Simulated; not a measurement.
# AlN$_{2}$H$_{7}$O: single-point calculation

System: AlN$_{2}$H$_{7}$O.
Method: RKS PBE0-D4/def2-TZVPP.

The geometry is a transition state. The reaction was set up to form Al1–H6 and O2–H5 and to break Al1–O2 and H5–H6 (atoms counted from 1 in the order of the input); sticks are drawn by distance alone. The geometry comes from this level: PBE0-D4/def2-TZVP.

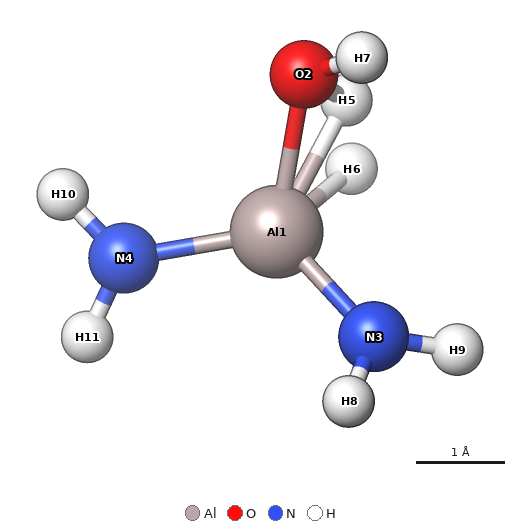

The structure as given in the input (ball-and-stick view, seen at a tilt; atoms are numbered from 1 in the order of the input). Sticks mark near contacts. Bond lengths as drawn: Al–H 1.78 to 1.81 Å, Al–N 1.77 to 1.78 Å, Al–O 1.87 Å, H–N 1.01 Å and H–O 0.96 to 1.20 Å.

The input
```yaml
crystal:
  periodic: [false, false, false]
  atoms:
    - {symbol: Al, position_ang: [-0.129236, -0.063016, 0.014669]}
    - {symbol: O, position_ang: [0.059897, 1.790124, -0.115586]}
    - {symbol: N, position_ang: [1.029852, -1.052195, -0.896129]}
    - {symbol: N, position_ang: [-0.622693, -0.502954, 1.655792]}
    - {symbol: H, position_ang: [-0.776684, 1.374254, -0.875659]}
    - {symbol: H, position_ang: [-1.348128, 0.495079, -1.158867]}
    - {symbol: H, position_ang: [0.842203, 2.130956, -0.560694]}
    - {symbol: H, position_ang: [1.670088, -1.705204, -0.475812]}
    - {symbol: H, position_ang: [1.022792, -1.171026, -1.895216]}
    - {symbol: H, position_ang: [-0.991244, 0.149648, 2.327466]}
    - {symbol: H, position_ang: [-0.756849, -1.445766, 1.980037]}
basis:
  gaussian: {orbitals: def2-TZVPP}
hamiltonian: {xc: pbe0, dispersion: d4}
output: {orbitals: {seedname: orbitals}}
```

Machine: 4 threads of Intel Xeon @ 2.50GHz, 180 GiB of memory available, shared host.

Launch command:
```bash
dft run in.yaml --threads 4 --pin off --events-out ev --progress --plain --max-ram 9574MiB
```

Output
```
Functional definition: PBE0
  name "PBE0"
  cite "Adamo & Barone, J. Chem. Phys. 110, 6158 (1999) doi:10.1063/1.478522"
  cite "Perdew, Burke & Ernzerhof, Phys. Rev. Lett. 77, 3865 (1996) doi:10.1103/PhysRevLett.77.3865"
  parent pbe
  parameter a = 0.25
  parameter kappa = 0.804
  parameter beta = 0.06672455060314922
  exchange = (1 - a)*pbe_x(kappa = kappa, mu = beta*pi^2/3) + a*exact_x
  correlation = pbe_c(beta = beta)
1174 factors; their error is unknown
mean field evaluation 1: about -11717.1104 eV, gradient 9.7e1 eV
mean field evaluation 2: about -11693.3108 eV, gradient 1.4e2 eV
mean field evaluation 4: about -11733.6793 eV, gradient 4.3e0 eV
mean field evaluation 8: about -11733.7153 eV, gradient 4.2e-2 eV
mean field evaluation 16: about -11733.7352 eV, gradient 3.0e-5 eV
mean field -11733.73515958 eV, -431.2068137033 hartree, gradient 3.0e-5 eV, S^2 0.000000; 0 other end points of the search recorded, 0 dependent functions left out
reference -11733.73519248 eV, -431.2068149124 hartree; 21, 21 occupied and 212, 212 virtual orbitals, 1174 factors
Total energy: -11733.88420756 eV, -431.2122911155 hartree
```

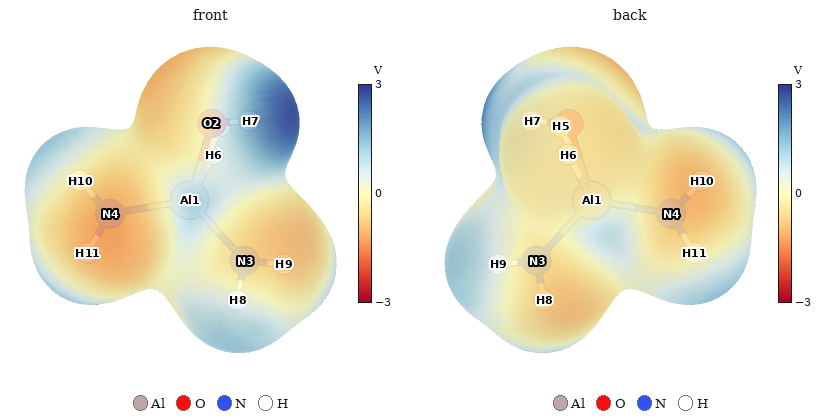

The electrostatic potential painted on the density surface at 0.002 e/bohr³, seen face on and from behind; the colour scale runs from red (negative) to blue (positive).

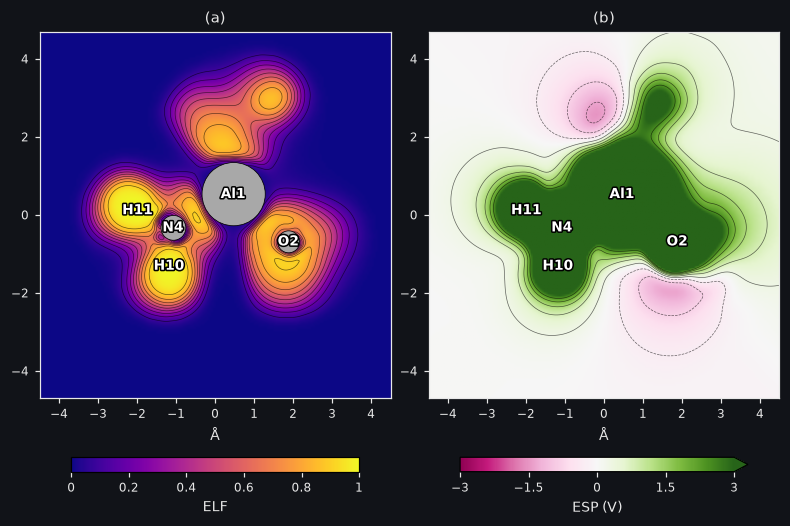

(a) ELF; (b) molecular electrostatic potential on the plane of atoms Al1, N4 and H11. Grey discs, where drawn, cover atomic cores. Al–N (1.77 Å): the ELF peaks at about 0.90 in the valence shell of N, 0.6 Å from its nucleus, and is about 0.60 at the midpoint. Al–O (1.87 Å): the ELF peaks at about 0.90 in the valence shell of O, 0.7 Å from its nucleus, and is about 0.45 at the midpoint.

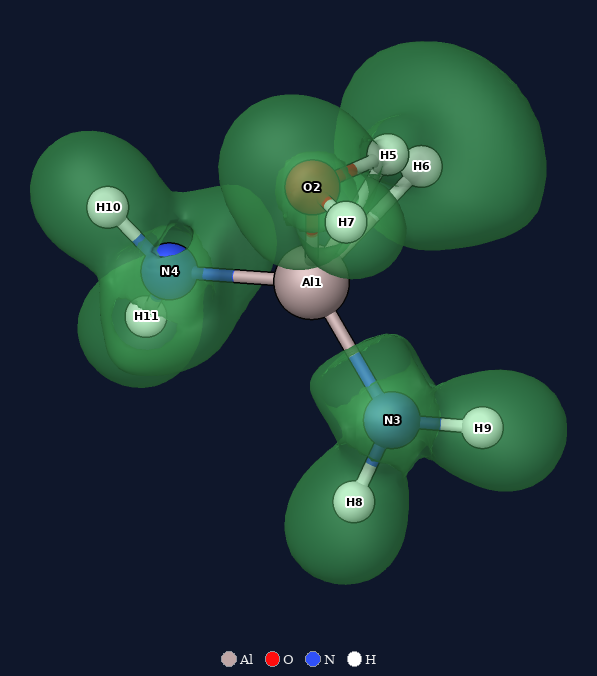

Isosurface of the ELF at 0.75 (green), seen at a tilt. Core shells and regions of very low density are left out. Values along some short contacts: Al–N (1.77 Å): the ELF peaks at about 0.90 in the valence shell of N, 0.6 Å from its nucleus, and is about 0.60 at the midpoint. Al–O (1.87 Å): the ELF peaks at about 0.90 in the valence shell of O, 0.7 Å from its nucleus, and is about 0.45 at the midpoint.

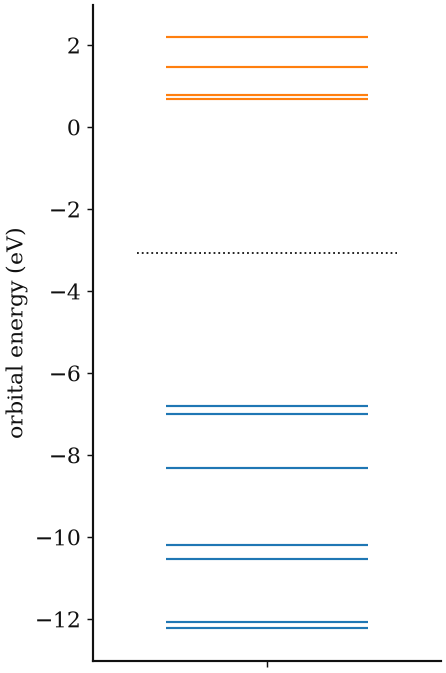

Orbital energies near the frontier; the dotted line parts filled from empty levels, and levels within 0.02 eV of each other stand side by side. Highest filled −6.81 eV, lowest empty 0.69 eV, 7.50 eV apart.

Summary

- outcome: converged
- total energy: −11733.8842 eV
- mean-field energy: −11733.7352 eV
- dispersion energy: −0.1490 eV
- SCF solution under orbital rotations: stable
- HOMO: −6.81 eV
- LUMO: 0.69 eV
- wall time: 4.5 s (CPU time 15 s)
- peak memory: 0.48 GiB
